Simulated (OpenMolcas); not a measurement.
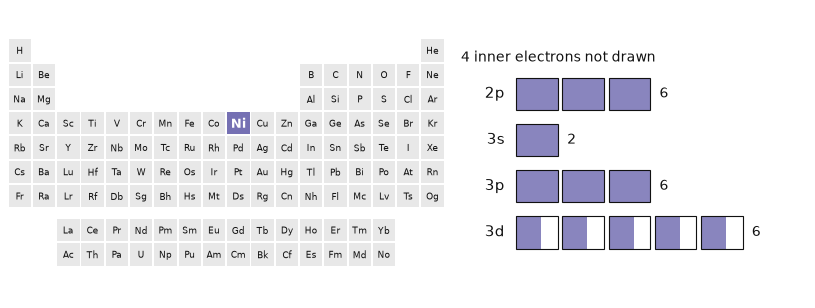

Left, the place of nickel in the periodic table; right, the outer shells of the leading configuration of the lowest level: a box for each of the 2l + 1 orbitals, shaded by the share of the shell that is filled, with the electron count at the right.

# Multiconfigurational calculation for Ni⁴⁺ (part 1 of 2)

System: Ni⁴⁺, among 6 point charges of −2 e at 2.26 Å, octahedron (Oh), whose field is part of the energies.
Method: state-averaged CASSCF, active space 6 electrons in the shell 3d, basis ANO-RCC-VDZP, DKH2 scalar Hamiltonian, spin-orbit coupling by RASSI with atomic mean-field integrals (OpenMolcas).

## Summary

| quantity | value |
| --- | --- |
| outcome | converged |
| energy of the lowest spin-free term | −1526.24329 hartree |
| energy of the lowest spin-orbit level | −1526.24704 hartree |
| largest spread among components of a term | 0.0 cm⁻¹ |
| hardware | 1 thread of AMD EPYC (Zen 5), 16 GiB of memory available, shared host |
| wall time | 13 s |

## Remarks

Without dynamic correlation the splittings between terms come out too large, often by 20 to 50 %. Limits: point charges lack covalency, field too small at true ligand charges; small active space favours high spin, ground spin may be wrong.

## The input
```
&GATEWAY
Coord
1

Ni 0.0 0.0 0.0
Basis=ANO-RCC-VDZP
Group=XYZ
NoMove
AngMom=0.0 0.0 0.0
AMFI
XField
3 Angstrom 0
2.260000 0.000000 0.000000 -2.000000
0.000000 2.260000 0.000000 -2.000000
0.000000 0.000000 2.260000 -2.000000
&SEWARD
&RASSCF
FileOrb=start.orb
Symmetry=1
Spin=5
nActEl=6 0 0
Inactive=3 6
Ras2=5 0
CIRoot=5 5 1
SDav=5
CIMx=300
Iter=120 100
PrWF=0.3
OrbListing=Nothing
MaxOrb=0
>>> COPY $Project.JobIph JOB001
&RASSCF
FileOrb=start.orb
Symmetry=1
Spin=3
nActEl=6 0 0
Inactive=3 6
Ras2=5 0
CIRoot=45 45 1
SDav=45
CIMx=300
Iter=120 100
PrWF=0.3
OrbListing=Nothing
MaxOrb=0
>>> COPY $Project.JobIph JOB002
&RASSCF
FileOrb=start.orb
Symmetry=1
Spin=1
nActEl=6 0 0
Inactive=3 6
Ras2=5 0
CIRoot=50 50 1
SDav=50
CIMx=300
Iter=120 100
PrWF=0.3
OrbListing=Nothing
MaxOrb=0
>>> COPY $Project.JobIph JOB003
&RASSI
NrOfJobIphs=3 5 45 50
1 2 3 4 5
1 2 3 4 5 6 7 8 9 10 11 12 13 14 15 16 17 18 19 20 21 22 23 24 25 26 27
28 29 30 31 32 33 34 35 36 37 38 39 40 41 42 43 44 45
1 2 3 4 5 6 7 8 9 10 11 12 13 14 15 16 17 18 19 20 21 22 23 24 25 26 27
28 29 30 31 32 33 34 35 36 37 38 39 40 41 42 43 44 45 46 47 48 49 50
IphNames
JOB001
JOB002
JOB003
EJob
SpinOrbit
DIPRint=1.0
SOCoupling=1000.0
Subsets=2
Property=9
'ANGMOM' 1 'ANGMOM' 2 'ANGMOM' 3 'MLTPL  1' 1 'MLTPL  1' 2 'MLTPL  1' 3
'AMFI' 1 'AMFI' 2 'AMFI' 3
SOProperty=3
'ANGMOM' 1 'ANGMOM' 2 'ANGMOM' 3
```

The file start.orb holds starting orbitals from an earlier step. A driver script formed the levels outside the program, from RASSI's spin-orbit matrix and the active-space energies, averaged over the components of each term or state.

Launched with:
```bash
OMP_NUM_THREADS=1 MOLCAS_MEM=1689 MOLCAS_PROJECT=a pymolcas a.inp > a.log  # once for each step of the input, in one work folder
```

## The program's output (extracts)
```
--- SEWARD ---
Basis set label: NI.ANO-RCC...5S4P2D1F.

      Electronic valence basis set:
      ------------------
      Associated Effective Charge  28.000000 au
      Associated Actual Charge     28.000000 au
      Nuclear Model: Point charge

      Shell  nPrim  nBasis  Cartesian Spherical Contaminant
         s      21       5        X
         p      15       4        X
         d      10       2                 X
         f       6       1                 X
                  Relativistic Douglas-Kroll-Hess integrals:
                    - DKH order of Hamiltonian: 2
                    - DKH order of Properties : 0
                  Atomic mean-field integrals
--- RASSCF ---
Wave function specifications:
      -----------------------------

      Number of closed shell electrons          18
      Number of electrons in active shells       6
      Max number of holes in RAS1 space          0
      Max nr of electrons in RAS3 space          0
      Number of inactive orbitals                9
      Number of active orbitals                  5
      Number of secondary orbitals              20
      Spin quantum number                      2.0
      State symmetry                             1
Orbital specifications:
      -----------------------

      Symmetry species                           1   2
                                                ag  au
      Frozen orbitals                            0   0
      Inactive orbitals                          3   6
      Active orbitals                            5   0
      RAS1 orbitals                              0   0
      RAS2 orbitals                              5   0
      RAS3 orbitals                              0   0
      Secondary orbitals                         7  13
      Deleted orbitals                           0   0
      Number of basis functions                 15  19
      Number of CSFs                             5
      Number of root(s) required                 5
      Iter CI   SX   CI       RASSCF       Energy    max ROT     max BLB   max BLB  Level Ln srch  Step   QN
          iter iter root      energy       change     param      element    value   shift minimum  type update
 Nr of preliminary CI iterations:   1
      Total energies have been shifted. Add                -1000.00 au
        1   1    5    0  -525.34453488    0.00E+00  -2.08E-01*   6  13 1  8.70E-01*  0.00   0.00    SX    NO
        2   1    5    0  -526.19410871   -8.50E-01*  3.70E-02    6  12 2  4.08E-01*  0.00   0.00    SX    NO
        3   1    4    0  -526.23022826   -3.61E-02* -3.21E-02    4  10 2 -9.72E-02*  0.00   0.00    SX    NO
        4   1    4    0  -526.23749117   -7.26E-03*  1.72E-02    6  12 2  7.34E-02*  0.00   0.00    SX    NO
        5   1    4    0  -526.23969769   -2.21E-03*  6.34E-03    6  12 2 -4.06E-02*  0.00   0.63    QN   YES
        6   1    4    0  -526.24090452   -1.21E-03* -2.81E-04    4  11 1  1.11E-03*  0.00   1.04    QN   YES
        7   1    3    0  -526.24090621   -1.69E-06* -3.88E-06    6  12 2  5.37E-05   0.00   1.00    QN   YES
        8   1    2    0  -526.24090621   -1.18E-09  -5.43E-07    6  12 2  6.56E-06   0.00   1.14    QN   YES
      Convergence after  8 iterations
        9   1    2    0  -526.24090621   -1.73E-11  -5.43E-07    3   9 1 -8.17E-08   0.00   1.14    QN   YES
      Natural orbitals and occupation numbers for root  1
      sym 1:   1.000000   2.000000   1.000000   1.000000   1.000000
      Natural orbitals and occupation numbers for root  2
      sym 1:   2.000000   1.000000   1.000000   1.000000   1.000000
      Natural orbitals and occupation numbers for root  3
      sym 1:   1.000000   1.000000   1.000000   2.000000   1.000000
::    RASSCF root number  1 Total energy:  -1526.24329382
::    RASSCF root number  2 Total energy:  -1526.24329382
::    RASSCF root number  3 Total energy:  -1526.24329382
::    RASSCF root number  4 Total energy:  -1526.23732480
::    RASSCF root number  5 Total energy:  -1526.23732480
--- RASSCF ---
Wave function specifications:
      -----------------------------

      Number of closed shell electrons          18
      Number of electrons in active shells       6
      Max number of holes in RAS1 space          0
      Max nr of electrons in RAS3 space          0
      Number of inactive orbitals                9
      Number of active orbitals                  5
      Number of secondary orbitals              20
      Spin quantum number                      1.0
      State symmetry                             1
Orbital specifications:
      -----------------------

      Symmetry species                           1   2
                                                ag  au
      Frozen orbitals                            0   0
      Inactive orbitals                          3   6
      Active orbitals                            5   0
      RAS1 orbitals                              0   0
      RAS2 orbitals                              5   0
      RAS3 orbitals                              0   0
      Secondary orbitals                         7  13
      Deleted orbitals                           0   0
      Number of basis functions                 15  19
      Number of CSFs                            45
      Number of root(s) required                45
      Iter CI   SX   CI       RASSCF       Energy    max ROT     max BLB   max BLB  Level Ln srch  Step   QN
          iter iter root      energy       change     param      element    value   shift minimum  type update
 Nr of preliminary CI iterations:   1
      Total energies have been shifted. Add                -1000.00 au
        1   1    3    0  -526.03731545    0.00E+00   8.71E-03    6  13 1 -2.39E-02*  0.00   0.00    SX    NO
        2   1    4    0  -526.03794935   -6.34E-04*  3.47E-03    6  10 2 -1.88E-02*  0.00   0.00    SX    NO
        3   1    4    0  -526.03806619   -1.17E-04* -2.27E-03    6  10 2  8.86E-03*  0.00   0.00    SX    NO
        4   1    4    0  -526.03810528   -3.91E-05* -1.32E-03    6  10 2 -5.54E-03*  0.00   0.00    SX    NO
        5   1    4    0  -526.03811909   -1.38E-05*  4.93E-04    6  10 2  3.26E-03*  0.00   0.63    QN   YES
        6   1    2    0  -526.03812659   -7.50E-06* -1.01E-06    6  13 1 -4.16E-06   0.00   1.00    QN   YES
        7   1    2    0  -526.03812659   -2.41E-11   2.64E-08    6  10 2 -2.48E-07   0.00   1.01    QN   YES
      Convergence after  7 iterations
        8   1    2    0  -526.03812659   -1.14E-12   2.64E-08    6  10 2 -3.63E-08   0.00   1.01    QN   YES
      Natural orbitals and occupation numbers for root  1
      sym 1:   1.489578   0.894919   1.400616   1.449764   0.765124
      Natural orbitals and occupation numbers for root  2
      sym 1:   1.489524   0.753310   1.396242   1.453822   0.907101
      Natural orbitals and occupation numbers for root  3
      sym 1:   1.394396   0.749929   0.910599   1.454538   1.490538
::    RASSCF root number  1 Total energy:  -1526.11196040
::    RASSCF root number  2 Total energy:  -1526.11196040
::    RASSCF root number  3 Total energy:  -1526.11196040
::    RASSCF root number  4 Total energy:  -1526.11037952
::    RASSCF root number  5 Total energy:  -1526.11037952
::    RASSCF root number  6 Total energy:  -1526.11037952
::    RASSCF root number  7 Total energy:  -1526.10675131
::    RASSCF root number  8 Total energy:  -1526.10675131
::    RASSCF root number  9 Total energy:  -1526.10675131
::    RASSCF root number 10 Total energy:  -1526.10660029
::    RASSCF root number 11 Total energy:  -1526.10660029
::    RASSCF root number 12 Total energy:  -1526.09449730
::    RASSCF root number 13 Total energy:  -1526.09449730
::    RASSCF root number 14 Total energy:  -1526.09449730
::    RASSCF root number 15 Total energy:  -1526.08858409
::    RASSCF root number 16 Total energy:  -1526.08858409
::    RASSCF root number 17 Total energy:  -1526.08858409
::    RASSCF root number 18 Total energy:  -1526.08782055
::    RASSCF root number 19 Total energy:  -1526.08782055
::    RASSCF root number 20 Total energy:  -1526.08782055
::    RASSCF root number 21 Total energy:  -1526.08709964
::    RASSCF root number 22 Total energy:  -1526.07655221
::    RASSCF root number 23 Total energy:  -1526.07655221
::    RASSCF root number 24 Total energy:  -1526.07655221
::    RASSCF root number 25 Total energy:  -1526.07346852
::    RASSCF root number 26 Total energy:  -1526.07346852
::    RASSCF root number 27 Total energy:  -1526.07177244
::    RASSCF root number 28 Total energy:  -1526.07177244
::    RASSCF root number 29 Total energy:  -1526.07177244
::    RASSCF root number 30 Total energy:  -1526.07088752
--- RASSCF ---
Wave function specifications:
      -----------------------------

      Number of closed shell electrons          18
      Number of electrons in active shells       6
      Max number of holes in RAS1 space          0
      Max nr of electrons in RAS3 space          0
      Number of inactive orbitals                9
      Number of active orbitals                  5
      Number of secondary orbitals              20
      Spin quantum number                      0.0
      State symmetry                             1
Orbital specifications:
      -----------------------

      Symmetry species                           1   2
                                                ag  au
      Frozen orbitals                            0   0
      Inactive orbitals                          3   6
      Active orbitals                            5   0
      RAS1 orbitals                              0   0
      RAS2 orbitals                              5   0
      RAS3 orbitals                              0   0
      Secondary orbitals                         7  13
      Deleted orbitals                           0   0
      Number of basis functions                 15  19
      Number of CSFs                            50
      Number of root(s) required                50
      Iter CI   SX   CI       RASSCF       Energy    max ROT     max BLB   max BLB  Level Ln srch  Step   QN
          iter iter root      energy       change     param      element    value   shift minimum  type update
 Nr of preliminary CI iterations:   1
      Total energies have been shifted. Add                -1000.00 au
        1   1    3    0  -525.93714257    0.00E+00   3.88E-03    7  14 1 -1.03E-02*  0.00   0.00    SX    NO
        2   1    4    0  -525.93730107   -1.59E-04* -1.56E-03    5  11 2 -9.42E-03*  0.00   0.00    SX    NO
        3   1    4    0  -525.93733030   -2.92E-05* -1.03E-03    5  11 2  4.45E-03*  0.00   0.00    SX    NO
        4   1    4    0  -525.93734016   -9.86E-06*  5.98E-04    5  11 2 -2.79E-03*  0.00   0.00    SX    NO
        5   1    4    0  -525.93734365   -3.49E-06* -2.24E-04    5  11 2  1.64E-03*  0.00   0.63    QN   YES
        6   1    2    0  -525.93734556   -1.91E-06*  3.13E-07    7  14 1 -1.14E-06   0.00   1.00    QN   YES
        7   1    2    0  -525.93734556   -6.37E-12   1.77E-08    5  11 2 -1.62E-07   0.00   1.01    QN   YES
      Convergence after  7 iterations
        8   1    2    0  -525.93734556    1.36E-12   1.77E-08    5  11 2 -1.50E-08   0.00   1.01    QN   YES
      Natural orbitals and occupation numbers for root  1
      sym 1:   1.729323   1.729323   1.729323   0.406015   0.406015
      Natural orbitals and occupation numbers for root  2
      sym 1:   1.092247   1.689323   1.816302   0.458954   0.943174
      Natural orbitals and occupation numbers for root  3
      sym 1:   1.793092   1.654046   1.152250   0.856663   0.543949
::    RASSCF root number  1 Total energy:  -1526.04892106
::    RASSCF root number  2 Total energy:  -1526.04685274
::    RASSCF root number  3 Total energy:  -1526.04685274
::    RASSCF root number  4 Total energy:  -1526.04685274
::    RASSCF root number  5 Total energy:  -1526.04481428
::    RASSCF root number  6 Total energy:  -1526.04481428
::    RASSCF root number  7 Total energy:  -1526.04481428
::    RASSCF root number  8 Total energy:  -1526.04062706
::    RASSCF root number  9 Total energy:  -1526.03991350
::    RASSCF root number 10 Total energy:  -1526.03991350
::    RASSCF root number 11 Total energy:  -1526.03978096
::    RASSCF root number 12 Total energy:  -1526.03978096
::    RASSCF root number 13 Total energy:  -1526.03978096
::    RASSCF root number 14 Total energy:  -1526.03455257
::    RASSCF root number 15 Total energy:  -1526.03295189
::    RASSCF root number 16 Total energy:  -1526.03295189
::    RASSCF root number 17 Total energy:  -1526.03295189
::    RASSCF root number 18 Total energy:  -1526.03175603
::    RASSCF root number 19 Total energy:  -1526.03175603
::    RASSCF root number 20 Total energy:  -1526.02758242
::    RASSCF root number 21 Total energy:  -1526.02758242
::    RASSCF root number 22 Total energy:  -1526.02758242
::    RASSCF root number 23 Total energy:  -1525.99676706
::    RASSCF root number 24 Total energy:  -1525.98229727
::    RASSCF root number 25 Total energy:  -1525.98229727
::    RASSCF root number 26 Total energy:  -1525.98229727
::    RASSCF root number 27 Total energy:  -1525.97689304
::    RASSCF root number 28 Total energy:  -1525.97689304
::    RASSCF root number 29 Total energy:  -1525.93998302
::    RASSCF root number 30 Total energy:  -1525.93905703
```

(Continued in part 2.)
